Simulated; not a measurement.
# BN: H on a N site, part 3 of 3

What does H on a N site do to the electrons of BN (R3m host)? The defect is relaxed in a supercell and its densities are compared with the perfect crystal's.

DFT PBE, scalar-relativistic, plane waves, PAW.

## 4. The neutral defect

The input, input.yaml:

```yaml
crystal:
  lattice:
    - [-5.004487, -2.889342, 6.745869]
    - [5.004487, -2.889342, 6.745869]
    - [0.0, 5.778684, 6.745869]
  atoms:
    - { symbol: B, position: [0.9959481245, 0.4962362637, 0.5006144542] }
    - { symbol: B, position: [0.2495156243, 0.7492539456, 0.4937429426] }
    - { symbol: B, position: [0.2512273943, 0.5008923446, 0.7455035154] }
    - { symbol: B, position: [0.5012364388, 0.5006646604, 0.4951338886] }
    - { symbol: B, position: [0.7420519678, 0.7445267077, 0.5015933851] }
    - { symbol: B, position: [1.0009010548, 1.0009617529, 0.4951036641] }
    - { symbol: B, position: [0.2442589814, 0.2423911851, 0.5017196711] }
    - { symbol: B, position: [0.7473463373, 0.4971310328, 0.75288641] }
    - { symbol: B, position: [1.0010863839, 0.75089979, 0.7454263324] }
    - { symbol: B, position: [0.2416934962, 0.9937718526, 0.7564598426] }
    - { symbol: B, position: [1.0067803732, 0.5065225618, 1.0009655212] }
    - { symbol: B, position: [0.2426442188, 0.742857139, 1.0043589713] }
    - { symbol: B, position: [0.2482764567, 0.4879400877, 0.2503850477] }
    - { symbol: B, position: [0.4887395264, 0.9889438474, 0.5072616413] }
    - { symbol: B, position: [0.7530146942, 0.2527658848, 0.4971904552] }
    - { symbol: B, position: [0.4935846928, 0.7419243802, 0.7565137606] }
    - { symbol: B, position: [0.7505055567, 1.0003949592, 0.7448839414] }
    - { symbol: B, position: [0.9968769465, 0.2475340142, 0.7528569344] }
    - { symbol: B, position: [0.4991419597, 0.4912038752, 1.0054766196] }
    - { symbol: B, position: [0.7524070984, 0.7521294561, 0.9965897412] }
    - { symbol: B, position: [0.990888352, 0.999309093, 1.0052655881] }
    - { symbol: B, position: [0.2525114362, 0.2522563004, 0.9967026402] }
    - { symbol: B, position: [0.7568247696, 0.5061612631, 0.250403259] }
    - { symbol: B, position: [0.9876898006, 0.7484888388, 0.2503600615] }
    - { symbol: B, position: [0.2502130134, 1.0001983684, 0.2444938587] }
    - { symbol: B, position: [0.500709256, 0.2502945393, 0.7449352945] }
    - { symbol: B, position: [0.5001794436, 0.9999220569, 0.9944062151] }
    - { symbol: B, position: [0.7752689568, 0.27530594, 1.0157448116], spin: 0.5 }
    - { symbol: B, position: [0.5003755285, 0.7498693982, 0.2444199889] }
    - { symbol: B, position: [0.7176959257, 1.0026831525, 0.2492911097], spin: 0.5 }
    - { symbol: B, position: [1.0064596188, 0.2565993508, 0.2504088489] }
    - { symbol: B, position: [0.5026499876, 0.217953876, 0.2496365428], spin: 0.5 }
    - { symbol: H, position: [0.7710995085, 0.2703171492, 0.1526346054], spin: 0.5 }
    - { symbol: "N", position: [0.928443357, 0.4281865038, 0.1718908307] }
    - { symbol: "N", position: [0.9203190166, 0.1702421453, 0.4143022024] }
    - { symbol: "N", position: [0.1694879519, 0.1694463968, 0.1638863464] }
    - { symbol: "N", position: [0.4187602586, 0.3943347476, 0.167650552] }
    - { symbol: "N", position: [0.6695525423, 0.6690559819, 0.1637319937] }
    - { symbol: "N", position: [0.8940465912, 0.9188848703, 0.1675547625] }
    - { symbol: "N", position: [0.4094374695, 0.1543188936, 0.4186362984] }
    - { symbol: "N", position: [0.6704674963, 0.4200432247, 0.4143016854] }
    - { symbol: "N", position: [0.9091814908, 0.6628515824, 0.4175915068] }
    - { symbol: "N", position: [0.6674294436, 0.1671683253, 0.6615454066] }
    - { symbol: "N", position: [0.9143228309, 0.4145793584, 0.6684359744] }
    - { symbol: "N", position: [0.9183438666, 0.1697644437, 0.92355874] }
    - { symbol: "N", position: [0.1592964299, 0.6595193858, 0.1703383593] }
    - { symbol: "N", position: [0.4156489776, 0.915391555, 0.1600213583] }
    - { symbol: "N", position: [0.1625635701, 0.4094629396, 0.4176155429] }
    - { symbol: "N", position: [0.4163677321, 0.6659613096, 0.4105284828] }
    - { symbol: "N", position: [0.6540231172, 0.9097504243, 0.4183857308] }
    - { symbol: "N", position: [0.1609444577, 0.1600167077, 0.6690265776] }
    - { symbol: "N", position: [0.4170313573, 0.4166406994, 0.661143039] }
    - { symbol: "N", position: [0.65980532, 0.6611658898, 0.6690003077] }
    - { symbol: "N", position: [0.9168027826, 0.916677842, 0.6610364084] }
    - { symbol: "N", position: [0.4169877355, 0.1667555787, 0.911270808] }
    - { symbol: "N", position: [0.6697877408, 0.4186740102, 0.9237883665] }
    - { symbol: "N", position: [0.920084596, 0.6698052899, 0.9142420844] }
    - { symbol: "N", position: [0.1662663148, 0.9161582962, 0.4105690311] }
    - { symbol: "N", position: [0.1669169844, 0.6666548428, 0.6611208456] }
    - { symbol: "N", position: [0.4081422176, 0.9083088422, 0.674322801] }
    - { symbol: "N", position: [0.170170691, 0.4199226202, 0.9143449408] }
    - { symbol: "N", position: [0.4107184223, 0.657731946, 0.9231352753] }
    - { symbol: "N", position: [0.6669382413, 0.9166418391, 0.9111920541] }
    - { symbol: "N", position: [0.1574825887, 0.9108205478, 0.9230230071] }
magnetization:
  spin_polarized: true
basis:
  ecutwfc: 420
  fft_grid_basis: typed
kpoints:
  mp_grid: { grid: [3, 3, 3] }
hamiltonian:
  xc: pbe
  pseudopotentials: { kind: paw }
scf:
  occupations: { method: gaussian, width: 0.05 }
output:
  forces: true
  stress: false
  eigenvalues: true
  bader: true
  write_density: true
  volumetric_format: npy
  populations: true
```

Launch:

```sh
> dft run input.yaml --threads 4 --pin off --max-ram 10240MiB --backend cpu --events-out ev --progress --plain --runs-dir out
```

Output (excerpt; [...] marks lines left out):

```text
Warning: RAYON_NUM_THREADS=4 ignored (pool sized by the plan → 4); use --threads N
[...]
Pseudopotentials: kind: paw
Pseudopotential: B, paw, valence charge 3, recommended cutoff 420 eV (normal), B.paw
Pseudopotential: H, paw, valence charge 1, recommended cutoff 420 eV (normal), H.paw
Pseudopotential: N, paw, valence charge 5, recommended cutoff 420 eV (normal), N.paw
Functional definition: PBE
[...]
Crystal: 64 atoms, lattice volume = 585.258 Å³
Basis set: ecut = 420 eV, 11429 PW (Γ), exchange–correlation on 120×120×120 points (8 copies of the dense FFT grid, shifted against one another)
[...]
WARN: the starting moments were not kept: the SCF closed with an absolute magnetisation of 8.5e-6 μB, where they sum to 2 μB in size (4 sites). That is at most 0.1 of that sum. Measured as dr2_m measures the in/out step, that magnetisation stands 2.0e-12 eV from none, at or under the [...]
    50      N     -2.2179     0.0005     0.0000
    51      N     -2.2202     0.0005     0.0000
    52      N     -2.2178     0.0005     0.0000
    53      N     -2.2201     0.0005     0.0000
    54      N     -2.2200     0.0005     0.0000
    55      N     -2.2217     0.0005     0.0000
    56      N     -2.2201     0.0005     0.0000
    57      N     -2.2204     0.0005     0.0000
    58      N     -2.2203     0.0005     0.0000
    59      N     -2.2234     0.0005     0.0000
    60      N     -2.2202     0.0005     0.0000
    61      N     -2.2155     0.0005     0.0000
    62      N     -2.2200     0.0005     0.0000
    63      N     -2.2155     0.0005     0.0000
  estimated error of the sums over rays = 4.5e-4 e
```

It took 13 min on 4 threads of Arm Neoverse N1, shared host; peak memory 3.8 GiB.

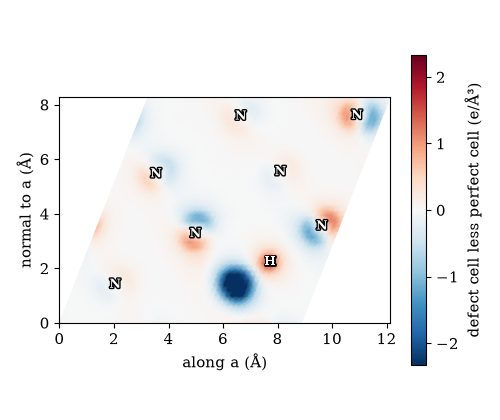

Density of the defect cell less that of the perfect one in a lattice plane of the grid's cell (edges 8.88 and 8.88 Å, at 0.160 of the third edge), which holds H and N; moved atoms show as pairs of gain and loss.

## 5. Energy-resolved densities of the defect cell

input.yaml: that of step 4 with these lines changed.

```diff
@@ -33,8 +33,8 @@
     - { symbol: B, position: [0.5001794436, 0.9999220569, 0.9944062151] }
-    - { symbol: B, position: [0.7752689568, 0.27530594, 1.0157448116], spin: 0.5 }
+    - { symbol: B, position: [0.7752689568, 0.27530594, 1.0157448116] }
     - { symbol: B, position: [0.5003755285, 0.7498693982, 0.2444199889] }
-    - { symbol: B, position: [0.7176959257, 1.0026831525, 0.2492911097], spin: 0.5 }
+    - { symbol: B, position: [0.7176959257, 1.0026831525, 0.2492911097] }
     - { symbol: B, position: [1.0064596188, 0.2565993508, 0.2504088489] }
-    - { symbol: B, position: [0.5026499876, 0.217953876, 0.2496365428], spin: 0.5 }
-    - { symbol: H, position: [0.7710995085, 0.2703171492, 0.1526346054], spin: 0.5 }
+    - { symbol: B, position: [0.5026499876, 0.217953876, 0.2496365428] }
+    - { symbol: H, position: [0.7710995085, 0.2703171492, 0.1526346054] }
     - { symbol: "N", position: [0.928443357, 0.4281865038, 0.1718908307] }
@@ -82,2 +82,3 @@
   occupations: { method: gaussian, width: 0.05 }
+  n_extra_bands: 23
 output:
@@ -86,5 +87,21 @@
   eigenvalues: true
-  bader: true
-  write_density: true
+  bader: false
+  write_density: false
   volumetric_format: npy
   populations: true
+  band_densities:
+    - { e_range: [-2.25, -1.64] }
+    - { e_range: [1.64, 2.25] }
+    - { e_range: [-1.78, -1.62] }
+    - { e_range: [1.62, 1.85] }
+  dos:
+    e_range: [-30, 8]
+    de: 0.02
+    method: { smearing: { sigma: 0.03, scheme: gaussian } }
+    projected: { site_lists: { B: [B], H: [H], "N": ["N"] } }
+checkpoint:
+  read: start.run
+  write: ck
+  compress: false
+  write_wavefunctions: false
+  write_every: 100000
```

Launch:

```sh
> dft run input.yaml --threads 4 --pin off --max-ram 10240MiB --backend cpu --events-out ev --progress --plain --runs-dir out
```

Output (excerpt; [...] marks lines left out):

```text
Warning: checkpoint.read: spin seed differs: saved a21e11f9f69e…, current ec00cef56297…; the loaded state replaces the seed-built initial guess (but the starting_ns of a DFT+U solve that opens without the state's occupation matrices), so the run may converge into the producing seed's [...]
Warning: RAYON_NUM_THREADS=4 ignored (pool sized by the plan → 4); use --threads N
scf.n_extra_bands = 23 over 126 filled bands (N_el = 252.0): the run solves 149 bands
[...]
[... 2 set-up lines as earlier in the session ...]
[...]
    59      N      5.3341    -0.0000
    60      N      5.3363     0.0000
    61      N      5.3383    -0.0000
    62      N      5.3356     0.0000
    63      N      5.3383    -0.0000
  spilling = 0.007232 (of n_electrons = 252.000000)
--- Band densities, each state counted as filled ---
  window                                       electrons  max residual (eV)  cut levels
  e_range: [-2.25, -1.64]            2.111111 + 2.111111             2.5e-6           0
  e_range: [1.64, 2.25]              1.074074 + 1.074074             4.0e-4           0
  e_range: [-1.78, -1.62]            1.000000 + 1.000000             2.5e-6           0
  e_range: [1.62, 1.85]              1.000000 + 1.000000             4.0e-4           0
```

Wall time 3.4 min (4 threads of Arm Neoverse N1, shared host); peak memory 2.9 GiB.

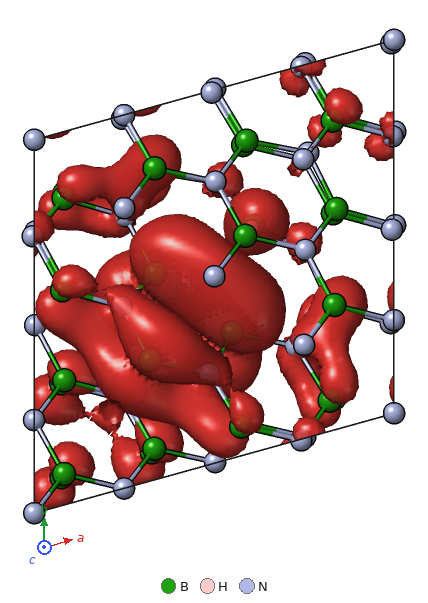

Density of the Kohn–Sham states between +1.62 and +1.85 eV from the Fermi level, scaled to one electron: red surface at 0.004 1/Å³, in the supercell (defect at the centre) seen along the c axis.

Is this a localised defect state, and where does it sit?

The state is localised: about 65 % lies on the atoms within 3.2 Å of the site, which are 20 % of all atoms; mostly on two B atoms 1.4 Å from the site (30 % together), two N atoms 2.5 Å from the site (15 % together) and two N atoms 2.4 Å from the site (10 % together). Its character is B 2p (85 %) and N 2p (10 %). The window holds 2 spin-orbitals, empty. The perfect supercell's gap is 4.3 eV at this level.

## 6. The defect with charge -1

input.yaml: that of step 5 with these lines changed.

```diff
@@ -33,8 +33,8 @@
     - { symbol: B, position: [0.5001794436, 0.9999220569, 0.9944062151] }
-    - { symbol: B, position: [0.7752689568, 0.27530594, 1.0157448116] }
+    - { symbol: B, position: [0.7752689568, 0.27530594, 1.0157448116], spin: 0.5 }
     - { symbol: B, position: [0.5003755285, 0.7498693982, 0.2444199889] }
-    - { symbol: B, position: [0.7176959257, 1.0026831525, 0.2492911097] }
+    - { symbol: B, position: [0.7176959257, 1.0026831525, 0.2492911097], spin: 0.5 }
     - { symbol: B, position: [1.0064596188, 0.2565993508, 0.2504088489] }
-    - { symbol: B, position: [0.5026499876, 0.217953876, 0.2496365428] }
-    - { symbol: H, position: [0.7710995085, 0.2703171492, 0.1526346054] }
+    - { symbol: B, position: [0.5026499876, 0.217953876, 0.2496365428], spin: 0.5 }
+    - { symbol: H, position: [0.7710995085, 0.2703171492, 0.1526346054], spin: 0.5 }
     - { symbol: "N", position: [0.928443357, 0.4281865038, 0.1718908307] }
@@ -72,2 +72,3 @@
   spin_polarized: true
+total_charge: -1
 basis:
@@ -82,3 +83,2 @@
   occupations: { method: gaussian, width: 0.05 }
-  n_extra_bands: 23
 output:
@@ -87,21 +87,5 @@
   eigenvalues: true
-  bader: false
-  write_density: false
+  bader: true
+  write_density: true
   volumetric_format: npy
   populations: true
-  band_densities:
-    - { e_range: [-2.25, -1.64] }
-    - { e_range: [1.64, 2.25] }
-    - { e_range: [-1.78, -1.62] }
-    - { e_range: [1.62, 1.85] }
-  dos:
-    e_range: [-30, 8]
-    de: 0.02
-    method: { smearing: { sigma: 0.03, scheme: gaussian } }
-    projected: { site_lists: { B: [B], H: [H], "N": ["N"] } }
-checkpoint:
-  read: start.run
-  write: ck
-  compress: false
-  write_wavefunctions: false
-  write_every: 100000
```

Launch:

```sh
> dft run input.yaml --threads 4 --pin off --max-ram 10240MiB --backend cpu --events-out ev --progress --plain --runs-dir out
```

Output (excerpt; [...] marks lines left out):

```text
Warning: RAYON_NUM_THREADS=4 ignored (pool sized by the plan → 4); use --threads N
[...]
[... 5 set-up lines as earlier in the session ...]
[...]
Crystal: 64 atoms, lattice volume = 585.258 Å³
[...]
    53      N     -2.2269     0.0005     0.0038
    54      N     -2.2289     0.0005     0.0127
    55      N     -2.2364     0.0005     0.0081
    56      N     -2.2275     0.0005     0.0037
    57      N     -2.2268     0.0005     0.0047
    58      N     -2.2287     0.0005     0.0056
    59      N     -2.2404     0.0005     0.0229
    60      N     -2.2276     0.0005     0.0037
    61      N     -2.2297     0.0005     0.0130
    62      N     -2.2289     0.0005     0.0127
    63      N     -2.2297     0.0005     0.0130
  estimated error of the sums over rays = 4.5e-4 e
```

It took 13 min on 4 threads of Arm Neoverse N1, shared host; peak memory 3.8 GiB.

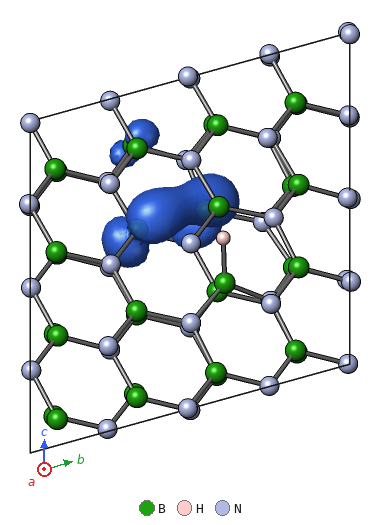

Spin density (up less down): blue surfaces at +0.03 (nothing reaches −0.03) e/Å³, in the supercell (defect at the centre) seen along the a axis.

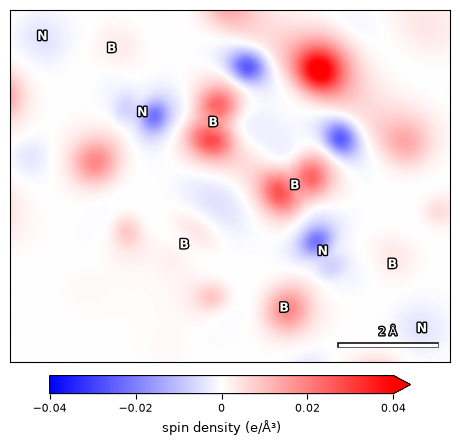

Second picture: a map on a plane through the defect site (centre) and two of its neighbours.

How large is the moment, and where does it sit?

The supercell carries 1.0 μB. The unpaired spin is localised: about 65 % lies on the atoms within 3.2 Å of the site, which are 20 % of all atoms; mostly on two B atoms 1.4 Å from the site (35 % together) and two N atoms 2.5 Å from the site (10 % together).

## 7. Outcome

The summary covers parts 1 to 3.

| quantity | value |
| --- | --- |
| gap of the perfect supercell on its mesh | 4.29 eV |
| neutral defect | moment 0.00 μB, largest force 0.06 eV/Å |
| charge -1 | moment 0.99 μB, largest force 1.39 eV/Å |

In words: The state is localised: about 65 % lies on the atoms within 3.2 Å of the site, which are 20 % of all atoms; mostly on two B atoms 1.4 Å from the site (30 % together), two N atoms 2.5 Å from the site (15 % together) and two N atoms 2.4 Å from the site (10 % together). Its character is B 2p (85 %) and N 2p (10 %). The supercell carries 1.0 μB. The unpaired spin is localised: about 65 % lies on the atoms within 3.2 Å of the site, which are 20 % of all atoms; mostly on two B atoms 1.4 Å from the site (35 % together) and two N atoms 2.5 Å from the site (10 % together). The defect was only partly relaxed, so a localised, distorted state may have been missed. The supercell is small: defect states overlap with their copies. A semilocal functional narrows the host's gap and tends to spread defect states.
